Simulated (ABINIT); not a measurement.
MnO: geometry relaxation (part 1 of 2)

System: MnO (Fm-3m, 2 atoms in the cell).
Method: Kohn-Sham DFT of a periodic cell, PBE, PseudoDojo NC SR PBE v0.4.1 standard, spin-polarised (ABINIT 10.8.3).

The structure derives from a Materials Project entry.

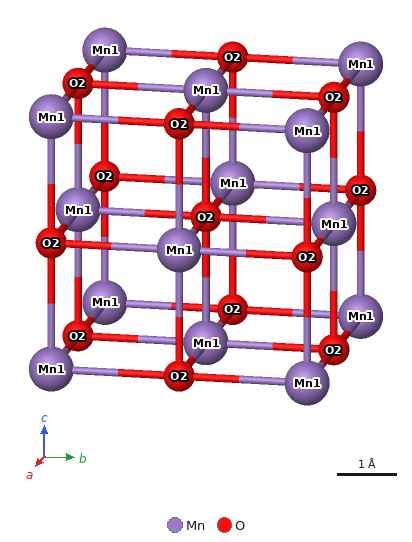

*The structure as given in the input (ball-and-stick view of the cell 4 times as large as that of the calculation, set on its symmetry axes, seen slightly off an axis; atoms are numbered from 1 in the order of the input). An atom can appear more than once, as a periodic image.*

Near neighbours in the periodic cell (some may lie outside the picture): Mn has 6 O at 2.22 Å; O has 6 Mn at 2.22 Å.

**Input**
```
# Pseudopotentials
pp_dirpath "./"
pseudos "Mn.upf, O.upf"

# Structure
acell 5.9433406616 5.9433406616 5.9433406616
rprim
     0.0000000000     0.7071067812     0.7071067812
     0.7071067812     0.0000000000     0.7071067812
     0.7071067812     0.7071067812     0.0000000000
ntypat 2
znucl 25 8
natom 2
typat 1 2
chkprim 0
chksymtnons 0
tolsym 1.0e-6
xred
            0.0            0.0            0.0
            1/2            1/2            1/2

# Plane-wave basis
ecut 48.0
ecutsm 0.5

# k points
kptopt 1
ngkpt 8 8 8
nshiftk 1
shiftk 0.0 0.0 0.0

# Exchange and correlation
ixc 11

# Bands and occupations
nband 16
occopt 3
tsmear 0.05 eV

# Spin
nsppol 2
spinat
     0.0000000000     0.0000000000     4.0000000000
     0.0000000000     0.0000000000     0.0000000000

# SCF cycle
nstep 80
tolvrs 1.0e-12

# Output
iomode 3
prteig 0
prtebands 0
prtwf 0
prtden 0

# Relaxation
ionmov 2
optcell 2
ntime 50
tolmxf 2.0e-5
dilatmx 1.08
```

Command:
```bash
abinit run.abi > log 2>&1
```

**Log**
```
.Version 10.8.3 of ABINIT
 Symmetries : space group Fm -3 m (#225); Bravais cF (face-center cubic)
================================================================================
 Values of the parameters that define the memory need of the present run
     intxc =       0    ionmov =       2      iscf =       7    lmnmax =       6
     lnmax =       6     mgfft =      45  mpssoang =       3    mqgrid =    3001
     natom =       2  nloc_mem =       1    nspden =       2   nspinor =       1
    nsppol =       2      nsym =      48    n1xccc =    2501    ntypat =       2
    occopt =       3   xclevel =       2
       mpw =        2996          nfft =       91125          nkpt =          29
================================================================================
================================================================================

--------------------------------------------------------------------------------
------------- Echo of variables that govern the present computation ------------
--------------------------------------------------------------------------------
 -outvars: echo values of preprocessed input variables --------
            acell      5.9433406616E+00  5.9433406616E+00  5.9433406616E+00 Bohr
              amu      5.49380500E+01  1.59994000E+01
          chkprim           0
      chksymtnons           0
          dilatmx      1.08000000E+00
             ecut      4.80000000E+01 Hartree
           ecutsm      5.00000000E-01 Hartree
           ionmov           2
              ixc          11
         kptrlatt        8    0    0      0    8    0      0    0    8
          kptrlen      4.75467253E+01
            natom           2
            nband          16
            ngfft          45      45      45
             nkpt          29
           nspden           2
           nsppol           2
            nstep          80
             nsym          48
            ntime          50
           ntypat           2
           occopt           3
          optcell           2
           prtden           0
        prtebands           0
           prteig           0
            prtwf           0
            rprim      0.0000000000E+00  7.0710678120E-01  7.0710678120E-01
                       7.0710678120E-01  0.0000000000E+00  7.0710678120E-01
                       7.0710678120E-01  7.0710678120E-01  0.0000000000E+00
          spgroup         225
           spinat      0.0000000000E+00  0.0000000000E+00  4.0000000000E+00
                       0.0000000000E+00  0.0000000000E+00  0.0000000000E+00
           tolmxf      2.00000000E-05
           tolsym      1.00000000E-06
           tolvrs      1.00000000E-12
           tsmear      1.83746611E-03 Hartree
            typat      1  2
           xangst      0.0000000000E+00  0.0000000000E+00  0.0000000000E+00
                       2.2239077013E+00  2.2239077013E+00  2.2239077013E+00
            xcart      0.0000000000E+00  0.0000000000E+00  0.0000000000E+00
                       4.2025764848E+00  4.2025764848E+00  4.2025764848E+00
             xred      0.0000000000E+00  0.0000000000E+00  0.0000000000E+00
                       5.0000000000E-01  5.0000000000E-01  5.0000000000E-01
            znucl       25.00000    8.00000

================================================================================

 chkinp: Checking input parameters for consistency.

================================================================================
== DATASET  1 ==================================================================

--- !DatasetInfo
iteration_state: {dtset: 1, }
dimensions: {natom: 2, nkpt: 29, mband: 16, nsppol: 2, nspinor: 1, nspden: 2, mpw: 2996, }
cutoff_energies: {ecut:  48.0, pawecutdg:  -1.0, }
electrons: {nelect:   2.10000000E+01, charge:   0.00000000E+00, occopt:   3.00000000E+00, tsmear:   1.83746611E-03, }
meta: {optdriver: 0, ionmov: 2, optcell: 2, iscf: 7, paral_kgb: 0, }
...

 Exchange-correlation functional for the present dataset will be:
  GGA: Perdew-Burke-Ernzerhof functional - ixc=11
  J.P.Perdew, K.Burke, M.Ernzerhof, PRL 77, 3865 (1996)

 Real(R)+Recip(G) space primitive vectors, cartesian coordinates (Bohr,Bohr^-1):
 R(1)=  0.0000000  4.2025765  4.2025765  G(1)= -0.1189746  0.1189746  0.1189746
 R(2)=  4.2025765  0.0000000  4.2025765  G(2)=  0.1189746 -0.1189746  0.1189746
 R(3)=  4.2025765  4.2025765  0.0000000  G(3)=  0.1189746  0.1189746 -0.1189746
 Unit cell volume ucvol=  1.4844886E+02 bohr^3
 Angles (23,13,12)=  6.00000000E+01  6.00000000E+01  6.00000000E+01 degrees

 getcut: wavevector=  0.0000  0.0000  0.0000  ngfft=  45  45  45
         ecut(hartree)=     55.987   => boxcut(ratio)=   2.19792

--- Pseudopotential description ------------------------------------------------
- pspini: atom type   1  psp file is ./Mn.upf
  25.00000  15.00000  171031                  znucl, zion, pspdat
12 -101130 2 -1 1464                          pspcod,pspxc,lmax,lloc,mmax
     nproj     2     2     2

- pspini: atom type   2  psp file is ./O.upf
   8.00000   6.00000  171031                  znucl, zion, pspdat
12 -101130 2 -1 936                           pspcod,pspxc,lmax,lloc,mmax
     nproj     2     2     1

   4.69363464E+02                                ecore*ucvol(ha*bohr**3)
--------------------------------------------------------------------------------

================================================================================

=== [ionmov= 2] Broyden-Fletcher-Goldfarb-Shanno method (forces)
================================================================================

--- Iteration: ( 1/50) Internal Cycle: (1/1)
--------------------------------------------------------------------------------

---SELF-CONSISTENT-FIELD CONVERGENCE--------------------------------------------

--- !BeginCycle
iteration_state: {dtset: 1, itime: 1, icycle: 1, }
solver: {iscf: 7, nstep: 80, nline: 4, wfoptalg: 0, }
tolerances: {tolvrs: 1.00E-12, }
...

     iter   Etot(hartree)      deltaE(h)  residm     vres2   difmagsph maxmagsph
 ETOT  1  -125.23871869717    -1.252E+02 4.401E-01 1.503E+03 3.848E+00 3.848E+00
 ETOT  2  -125.00349671130     2.352E-01 6.377E-02 8.066E+03 4.607E-01 3.387E+00
 ETOT  3  -125.46169054106    -4.582E-01 7.451E-03 1.469E+02 6.162E-01 4.004E+00
 ETOT  4  -125.46928812413    -7.598E-03 1.026E-03 2.400E+01 1.070E-01 4.111E+00
 ETOT  5  -125.47060889457    -1.321E-03 1.277E-04 6.141E-01 8.422E-02 4.195E+00
 ETOT  6  -125.47065235099    -4.346E-05 1.265E-04 4.626E-02 7.529E-03 4.202E+00
 ETOT  7  -125.47065649480    -4.144E-06 2.216E-05 1.373E-03 6.891E-03 4.209E+00
 ETOT  8  -125.47065663815    -1.433E-07 2.398E-05 1.959E-04 6.257E-04 4.210E+00
 ETOT  9  -125.47065666472    -2.657E-08 4.312E-06 1.719E-04 5.147E-04 4.210E+00
 ETOT 10  -125.47065667263    -7.911E-09 4.747E-06 2.912E-06 1.170E-04 4.210E+00
 ETOT 11  -125.47065667276    -1.299E-10 8.594E-07 1.379E-07 2.892E-05 4.210E+00
 ETOT 12  -125.47065667277    -1.209E-11 9.513E-07 2.119E-09 7.155E-06 4.210E+00
 ETOT 13  -125.47065667278    -6.736E-12 1.718E-07 7.037E-11 9.859E-07 4.210E+00
 ETOT 14  -125.47065667278    -5.244E-12 1.911E-07 3.856E-13 5.722E-08 4.210E+00

 At SCF step   14       vres2   =  3.86E-13 < tolvrs=  1.00E-12 =>converged.

 Cartesian components of stress tensor (hartree/bohr^3)
  sigma(1 1)= -3.12305745E-05  sigma(3 2)=  0.00000000E+00
  sigma(2 2)= -3.12305745E-05  sigma(3 1)=  0.00000000E+00
  sigma(3 3)= -3.12305745E-05  sigma(2 1)=  0.00000000E+00

--- !ResultsGS
iteration_state: {dtset: 1, itime: 1, icycle: 1, }
comment   : Summary of ground state results
lattice_vectors:
- [  0.0000000,   4.2025765,   4.2025765, ]
- [  4.2025765,   0.0000000,   4.2025765, ]
- [  4.2025765,   4.2025765,   0.0000000, ]
lattice_lengths: [   5.94334,    5.94334,    5.94334, ]
lattice_angles: [ 60.000,  60.000,  60.000, ] # degrees, (23, 13, 12)
lattice_volume:   1.4844886E+02
convergence: {deltae: -5.244E-12, res2:  3.856E-13, residm:  1.911E-07, diffor: null, }
etotal    :  -1.25470657E+02
entropy   :   0.00000000E+00
fermie    :   3.41335091E-01
cartesian_stress_tensor: # hartree/bohr^3
- [ -3.12305745E-05,   0.00000000E+00,   0.00000000E+00, ]
- [  0.00000000E+00,  -3.12305745E-05,   0.00000000E+00, ]
- [  0.00000000E+00,   0.00000000E+00,  -3.12305745E-05, ]
pressure_GPa:   9.1884E-01
xred      :
- [  0.0000E+00,   0.0000E+00,   0.0000E+00, Mn]
- [  5.0000E-01,   5.0000E-01,   5.0000E-01,  O]
cartesian_forces: # hartree/bohr
- [ -0.00000000E+00,  -0.00000000E+00,  -0.00000000E+00, ]
- [ -0.00000000E+00,  -0.00000000E+00,  -0.00000000E+00, ]
force_length_stats: {min:   0.00000000E+00, max:   0.00000000E+00, mean:   0.00000000E+00, }
...

 Integrated electronic and magnetization densities in atomic spheres:
 ------------------------------------------------------------------------------------------------------------
 Radius=ratsph(iatom), smearing ratsm=  0.0000. Diff(up-dn)=approximate z local magnetic moment.
    Atom    Radius    up_density   dn_density  Total(up+dn)  Diff(up-dn)
    1 Mn   2.00000     8.515841     4.306100     12.821941     4.209741
    2  O   2.00000     3.207182     2.953549      6.160730     0.253633
 ------------------------------------------------------------------------------------------------------------
  Sum:                11.723022     7.259649     18.982671     4.463373
 Total magnetization (from the atomic spheres):                4.463373
 Total magnetization (exact up - dn):                          4.850780

---OUTPUT-----------------------------------------------------------------------

 Cartesian coordinates (xcart) [bohr]
  0.00000000000000E+00  0.00000000000000E+00  0.00000000000000E+00
  4.20257648479905E+00  4.20257648479905E+00  4.20257648479905E+00
 Reduced coordinates (xred)
  0.00000000000000E+00  0.00000000000000E+00  0.00000000000000E+00
  5.00000000000000E-01  5.00000000000000E-01  5.00000000000000E-01
 Cartesian forces (fcart) [Ha/bohr]; max,rms= 0.00000E+00 0.00000E+00 (free atoms)
 -0.00000000000000E+00 -0.00000000000000E+00 -0.00000000000000E+00
 -0.00000000000000E+00 -0.00000000000000E+00 -0.00000000000000E+00
 Gradient of E wrt nuclear positions in reduced coordinates (gred)
  0.00000000000000E+00  0.00000000000000E+00  0.00000000000000E+00
  0.00000000000000E+00  0.00000000000000E+00  0.00000000000000E+00
 Scale of Primitive Cell (acell) [bohr]
  5.94334066160000E+00  5.94334066160000E+00  5.94334066160000E+00
 Real space primitive translations (rprimd) [bohr]
  0.00000000000000E+00  4.20257648479905E+00  4.20257648479905E+00
  4.20257648479905E+00  0.00000000000000E+00  4.20257648479905E+00
  4.20257648479905E+00  4.20257648479905E+00  0.00000000000000E+00
 Unitary Cell Volume (ucvol) [Bohr^3]=  1.48448862469842E+02
 Angles (23,13,12)= [degrees]
  6.00000000000000E+01  6.00000000000000E+01  6.00000000000000E+01
 Lengths [Bohr]
  5.94334066171307E+00  5.94334066171307E+00  5.94334066171307E+00
 Stress tensor in cartesian coordinates (strten) [Ha/bohr^3]
 -3.12305745127014E-05  0.00000000000000E+00  0.00000000000000E+00
  0.00000000000000E+00 -3.12305745127014E-05  0.00000000000000E+00
  0.00000000000000E+00  0.00000000000000E+00 -3.12305745127119E-05
 Total energy (etotal) [Ha]= -1.25470656672782E+02

--- Iteration: ( 2/50) Internal Cycle: (1/1)
--------------------------------------------------------------------------------

---SELF-CONSISTENT-FIELD CONVERGENCE--------------------------------------------

--- !BeginCycle
iteration_state: {dtset: 1, itime: 2, icycle: 1, }
solver: {iscf: 7, nstep: 80, nline: 4, wfoptalg: 0, }
tolerances: {tolvrs: 1.00E-12, }
...

     iter   Etot(hartree)      deltaE(h)  residm     vres2   difmagsph maxmagsph
 ETOT  1  -125.47031319023    -1.255E+02 9.878E-08 7.426E+00 4.195E+00 4.195E+00
 ETOT  2  -125.47022909684     8.409E-05 2.098E-07 8.149E+00 1.368E-02 4.209E+00
 ETOT  3  -125.47062837603    -3.993E-04 2.513E-05 6.909E-01 3.980E-03 4.208E+00
 ETOT  4  -125.47066619903    -3.782E-05 8.300E-07 1.421E-02 2.855E-03 4.205E+00
 ETOT  5  -125.47066709302    -8.940E-07 4.894E-08 3.726E-04 8.476E-04 4.206E+00
 ETOT  6  -125.47066711205    -1.904E-08 2.647E-09 1.153E-05 8.652E-05 4.206E+00
 ETOT  7  -125.47066711271    -6.524E-10 9.706E-10 7.418E-07 3.935E-05 4.206E+00
 ETOT  8  -125.47066711278    -7.103E-11 2.822E-10 1.702E-08 2.137E-05 4.206E+00
 ETOT  9  -125.47066711278     3.297E-12 2.197E-10 1.348E-10 3.262E-06 4.206E+00
 ETOT 10  -125.47066711278    -3.539E-12 6.627E-11 7.539E-12 2.406E-07 4.206E+00
 ETOT 11  -125.47066711278    -3.126E-13 5.056E-11 4.605E-13 4.632E-08 4.206E+00

 At SCF step   11       vres2   =  4.60E-13 < tolvrs=  1.00E-12 =>converged.

 Cartesian components of stress tensor (hartree/bohr^3)
  sigma(1 1)= -1.87778177E-05  sigma(3 2)=  0.00000000E+00
  sigma(2 2)= -1.87778177E-05  sigma(3 1)=  0.00000000E+00
  sigma(3 3)= -1.87778177E-05  sigma(2 1)=  0.00000000E+00
```

The PBE cell relaxation behind this (2 atoms in its input) took 5.9 min on one thread of Arm Neoverse V1. The host was shared with other jobs.
